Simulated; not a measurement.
Single-point calculation of Al

The run: single-point calculation of Al (C2/m, 4 atoms in the cell). Method and program: DFT PBE, scalar-relativistic, plane waves, PAW, no spin polarisation.

The structure derives from an entry of the Crystallography Open Database. It belongs to a series of runs on one base structure; here: band edges of the strained film's bulk. Figures and captions count atoms from 1; the log counts them from 0 in places.

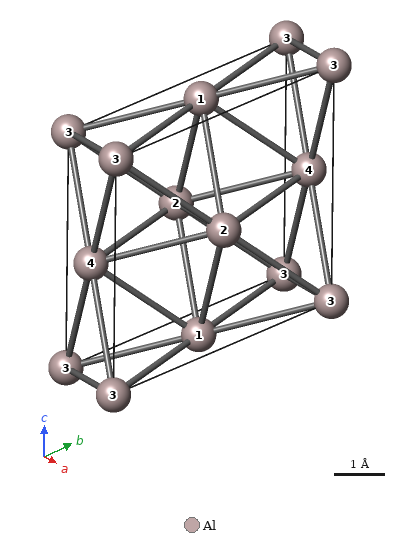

Figure 1. The structure as given in the input (ball-and-stick view of the reduced cell, seen slightly off an axis; atoms are numbered from 1 in the order of the input). Near neighbours in the crystal (not all of them lie inside the picture): Al has 12 Al at 2.79 to 2.91 Å.

Summary:

- outcome: converged
- space group (tolerance 0.01 Å): C2/m (12)
- electrons treated: 12
- free energy: −2149.9650 eV
- Fermi energy: 8.219 eV
- gap on the k-point mesh: none (metallic)
- pressure: 2.21 GPa
- largest force (length of the vector): under 0.001 eV/Å
- hardware: 4 threads of AMD EPYC (Zen 3), 189 GiB of memory available, shared host
- wall time: 7.5 s (CPU time 22 s)
- peak memory: 0.51 GiB

The input:
```yaml
crystal:
  lattice:
    - [5.5742359021, 0.000142317, -0.0524227333]
    - [-2.7869947008, 4.8275010565, 0.0524227333]
    - [-1.4161386802, 0.8176080482, 2.4102732748]
  atoms:
    - { symbol: Al, position: [0.0, 0.5, 0.0] }
    - { symbol: Al, position: [0.5, 0.5, 0.0] }
    - { symbol: Al, position: [0.0, 0.0, 0.0] }
    - { symbol: Al, position: [0.5, 0.0, 0.0] }
basis:
  ecutwfc: 420
kpoints:
  mp_grid: { grid: [9, 9, 14] }
hamiltonian:
  xc: pbe
scf:
  occupations: { method: gaussian, width: 0.1 }
output:
  forces: true
  stress: true
  eigenvalues: true
```

Run as:
```bash
dft run input.yaml --threads 4 --pin off --max-ram 10240MiB --backend cpu --events-out ev --progress --plain --runs-dir out
```

What the program printed:
```
Engine: dft, x86_64-unknown-linux-gnu
Pseudopotentials: kind: paw
Pseudopotential: Al, paw, valence charge 3, recommended cutoff 420 eV (normal), Al.paw
Functional definition: PBE
  parameter kappa = 0.804
  parameter beta = 0.06672455060314922
  exchange = pbe_x(kappa = kappa, mu = beta*pi^2/3)
  correlation = pbe_c(beta = beta)
Crystal: 4 atoms, lattice volume = 64.383 Å³
Basis set: ecut = 420 eV, 1259 PW (Γ), exchange–correlation on 80×80×40 points (8 copies of the dense FFT grid, shifted against one another)
Bands: 10, of which v1, the nominal top of the filled ones, is band 6 counted from 1 (5 counted from 0)
Symmetry: 16 space group operations
Space group: C2/m (ITA 12), of the structure as read, at distance tolerance 4.0e-5 Å
k-points: 320 of 1134
Non-local potential: Al, projectors of the file, l = 0: 2, l = 1: 2, l = 2: 1
PAW form: soft (Blöchl's): semilocal exchange-correlation on the pseudo side does not see the compensation charge
PAW one-centre angular grid: Al, 110 points (default); XC on 64 Gauss nodes
Initial density: superposition of atomic densities (neutral atoms: chi_scale 0, normalization atom), corrected by the library's trained network
Initial wavefunctions: pseudopotential atomic-orbital guess
Functional: x = pbe(κ = 0.804, μ = 0.2195149727645171), c = pbe(β = 0.06672455060314922)
SCF iter   1: F=—  HF=-2149.964809 eV  |F-HF|=—  |Δ(HF+E_count)|=         —  Δρ=8.63e-4  dr2=4.55e-4  ethr=1.77e-3  ⟨swp⟩=6.3  Hψ=25378  notcnv=0
preconditioner: auto → none  [metal: Δε(μ)=0.011 eV  Ē_g=7.086 eV  σ=0.100 eV  W_gap=0.06  n_scr=6 (ndim 8)  ℏωp=16.0 eV  f_vac=0.000  D(μ)=1.96/eV (n_scr^D=10)  sad-step TF]
SCF iter   2: F=—  HF=-2149.964947 eV  |F-HF|=—  |Δ(HF+E_count)|=   1.39e-4  Δρ=4.99e-4  dr2=1.56e-4  ethr=3.79e-6  ⟨swp⟩=1.9  Hψ=6417  notcnv=0
SCF iter   3: F=—  HF=-2149.964949 eV  |F-HF|=—  |Δ(HF+E_count)|=   1.74e-6  Δρ=6.42e-5  dr2=2.75e-6  ethr=1.30e-6  ⟨swp⟩=2.0  Hψ=4727  notcnv=0
SCF iter   4: F=—  HF=-2149.965012 eV  |F-HF|=—  |Δ(HF+E_count)|=   6.31e-5  Δρ=2.69e-5  dr2=4.43e-7  ethr=2.29e-8  ⟨swp⟩=1.0  Hψ=3143  notcnv=0
iter 5 did not close the SCF: its close was put off for the readings that it lacked (scf_convergence_deferred on its scf_iter line)
SCF iter   5: F=-2149.965012 eV  HF=-2149.965012 eV  |F-HF|=1.67e-9  |Δ(HF+E_count)|=   1.14e-8  Δρ=3.45e-6  dr2=7.95e-9  ethr=3.69e-9  ⟨swp⟩=1.0  Hψ=3126  notcnv=0
SCF iter   6: F=-2149.965012 eV  HF=-2149.965012 eV  |F-HF|=1.02e-10  |Δ(HF+E_count)|=   1.11e-9  Δρ=8.64e-7  dr2=4.93e-10  ethr=6.62e-11  ⟨swp⟩=2.4  Hψ=10865  notcnv=0
SCF 1 converged in 6 iterations: F = -2149.965012 eV  dr2 = 4.93e-10
  greatest PAW one-centre occupation: 0.446 electrons in one spin orbital (limit 2), on the Al atom at site 3 (counted from 0), in its partial waves of l = 0
SCF converged after 6 iterations
Free energy (F): -2149.965012 eV
Harris-Foulkes:  -2149.965012 eV  (|F-HF|=1.02e-10)
Internal energy: -2149.955208 eV  (E = F + TS)
E sigma→0 (E₀):  -2149.960110 eV
Entropy (-TS):   -0.009804 eV (-2.451 meV/atom)
Fermi energy:    8.219425 eV
--- Per-component energies (eV) ---
  E_band       = 44.537594
  E_kinetic    = 92.707076
  E_local      = 40.937058  (includes V_loc(G=0)·N_el)
  E_nonlocal   = 41.460638
  E_hartree    = 0.473911
  E_xc         = -159.600572
  E_vxc        = -116.708594  (∫ρ·V_xc dr)
  E_paw        = -1869.544643  (= ΣΔE_a)
  E_vpaw       = -14.806414  (= ΣTr[D̂ρ^β])
  E_aug_tail   = -0.000009  (compensation charges beyond the density's cutoff)
  E_ewald      = -296.388668
  E_smearing   = -0.009804  (= −TS)
  E_closure    = 0.000000  (closes the sum)
  Σ components = -2149.965012   (vs F -2149.965012, Δ=0.00e0)
--- Forces (eV/Å), atoms counted from 1 ---
  atom   1  Al     0.00000000     0.00000000     0.00000000
  atom   2  Al    -0.00000000    -0.00000000     0.00000000
  atom   3  Al     0.00000000     0.00000000    -0.00000000
  atom   4  Al    -0.00000000     0.00000000     0.00000000
  max |Σ_I F_I| component: 3.94e-31 eV/Å
--- Stress (GPa, compression-positive) ---
        3.522125      -0.341744      -0.082784
       -0.341744       3.127514       0.047795
       -0.082784       0.047795      -0.011159
  P = ⅓ Tr σ = 2.2128 GPa (22.128 kbar)
--- Band table (eV; the first three rows and the last of 320) ---
  k-point 0: bands = ["-3.0963", "3.6377", "3.6377", "4.0651", "4.0651", "5.3814", "6.8126", "12.9748", "13.2115", "14.5364"]
  k-point 1: bands = ["-2.9646", "3.3312", "3.3312", "4.6197", "4.6197", "4.8126", "7.6230", "11.2329", "14.6474", "14.7859"]
  k-point 2: bands = ["-2.5701", "3.1156", "3.1156", "4.0627", "5.5772", "5.5772", "9.0906", "9.4702", "14.5196", "14.5196"]
  k-point 319: bands = ["-1.6782", "0.5932", "1.8039", "1.8039", "8.4641", "8.4641", "11.9975", "13.0694", "13.0694", "14.0381"]
```

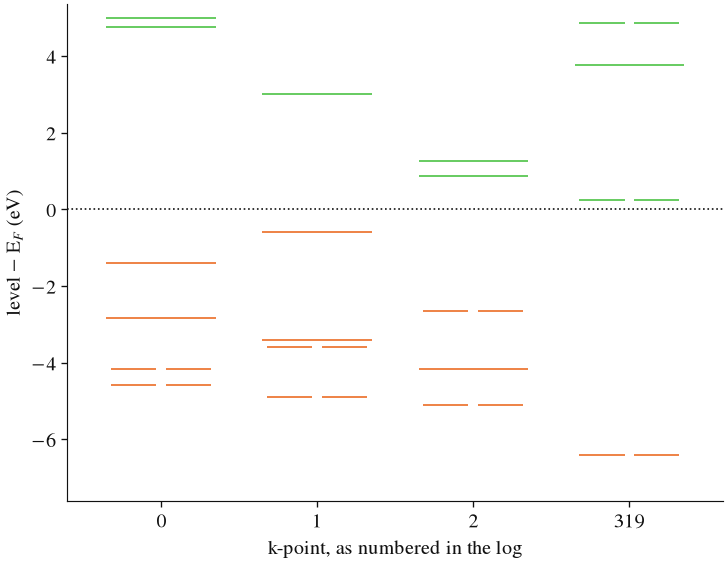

Figure 2. Kohn–Sham levels near the Fermi level (dotted) at the few k-points that the log prints; levels within 0.02 eV of each other stand side by side. The system is metallic on the full mesh.
